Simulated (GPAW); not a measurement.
# What local fields do to TlBr

TlBr, cubic, space group Pm3̄m (No. 221); a = 3.980 Å. GPAW computed the response with PBE, with local fields in the random-phase approximation (RPA), on a mesh of 12 × 12 × 12 k-points, with Lorentzian lines of 0.20 eV full width, widened afterwards by a Gaussian of 0.32 eV to dampen the ripples of the k-mesh.

An outer field makes the electrons answer unevenly within the cell, and that unevenness acts back on them. Leaving it out gives the dashed curve.

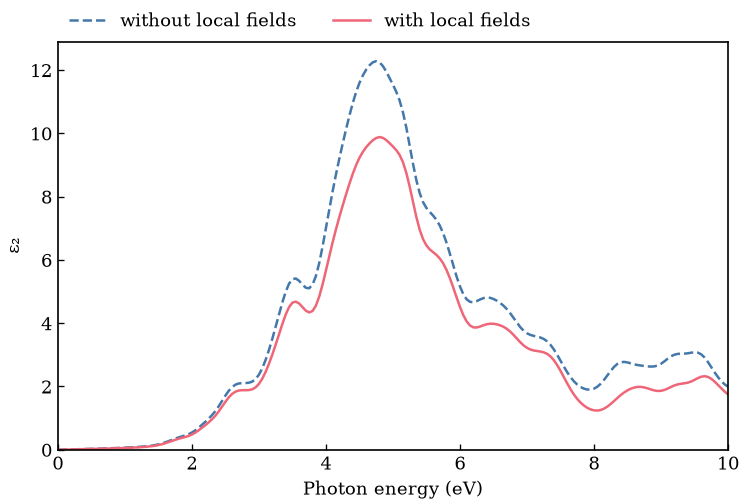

Local fields take the electrons' dielectric constant ε∞ from 6.50 to 5.62, a change of −13.5 %. Over the range shown they shrink the area under ε₂ by 18 %. The tallest peak of ε₂ stays near 4.8 eV while its height goes from 12.3 to 9.88.

Weak waves in the curves can still stem from the k-mesh. Excitons are missing, so measured absorption is stronger near its onset. Two errors of the gap work against each other: PBE as a rule makes it too small, and leaving out spin–orbit coupling, which is sizeable for Tl, as a rule makes it too large.

Measured cost of this study's runs, whether or not they are used above (GPAW, PBE, TlBr, 2 atoms, cutoff 450 eV), all on 1 thread of Arm Neoverse V2, shared host:

| run | k-mesh | local-field cutoff | wall time |
| --- | --- | --- | --- |
| SCF | 6×6×6 | – | 4.4 s |
| states at fixed density | 12×12×12 | – | 79 s |
| dielectric function | 12×12×12 | 60 eV | 11 s |

Each time is that of one step. Some steps read the files of earlier runs, which need not all be listed here.
